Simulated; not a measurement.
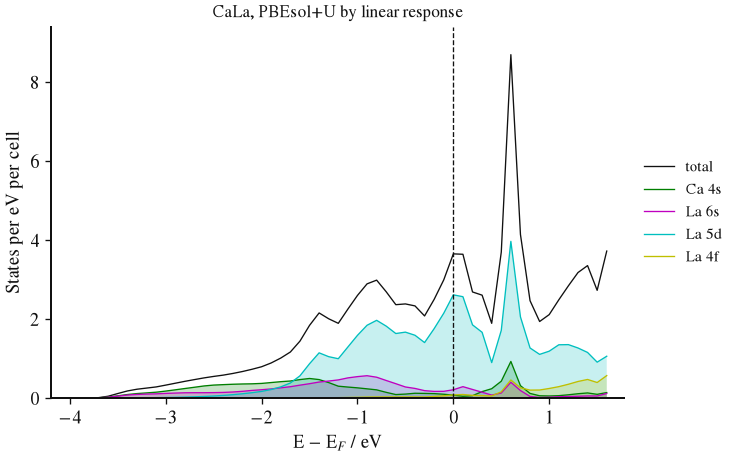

Density of states. Energies are counted from the Fermi level. The partial curves are projected on Löwdin-orthogonalised atomic shells; they sum to less than the total at higher energies, where shells without a projector contribute.

System: CaLa, space group P-6m2, 2 atoms in the cell, CaLa type.

```cif
data_structure
_symmetry_space_group_name_H-M 'P-6m2'
_symmetry_Int_Tables_number 187
_cell_length_a 3.7716
_cell_length_b 3.7716
_cell_length_c 6.3179
_cell_angle_alpha 90.000
_cell_angle_beta 90.000
_cell_angle_gamma 120.000
_cell_volume 77.83
loop_
_atom_site_label
_atom_site_type_symbol
_atom_site_symmetry_multiplicity
_atom_site_Wyckoff_symbol
_atom_site_fract_x
_atom_site_fract_y
_atom_site_fract_z
_atom_site_occupancy
Ca1 Ca 1 b 0.00000 0.00000 0.50000 1
La1 La 1 e 0.66667 0.33333 0.00000 1
```

DFT PBEsol+U by linear response, scalar-relativistic, plane waves, PAW, no spin polarisation, 8×8×4 k mesh, 420 eV cutoff, Gaussian smearing of 0.05 eV.

### Metal or insulator, and how many states lie at the Fermi level?

It is a metal. The density of states at the Fermi level is about 3.1 per eV and cell (mean within 0.25 eV), or 1.5 per atom.

### Which states dominate at the Fermi level?

By projected weight, the states within 0.3 eV of the Fermi level are La 5d (85 %); the projections cover about 85 % of the total there.

The run has no spin polarisation, and a density of states this high at the Fermi level may favour a magnetic state.

Time and hardware: the run behind this (2 atoms in its input) took 2.4 min on 4 threads of Arm Neoverse N1, with a peak memory of 0.54 GiB. The command was `dft run input.yaml --threads 4 --pin off --max-ram 6144MiB --backend cpu --events-out ev --progress --plain --runs-dir out`. The host was shared, and the program was a development build.
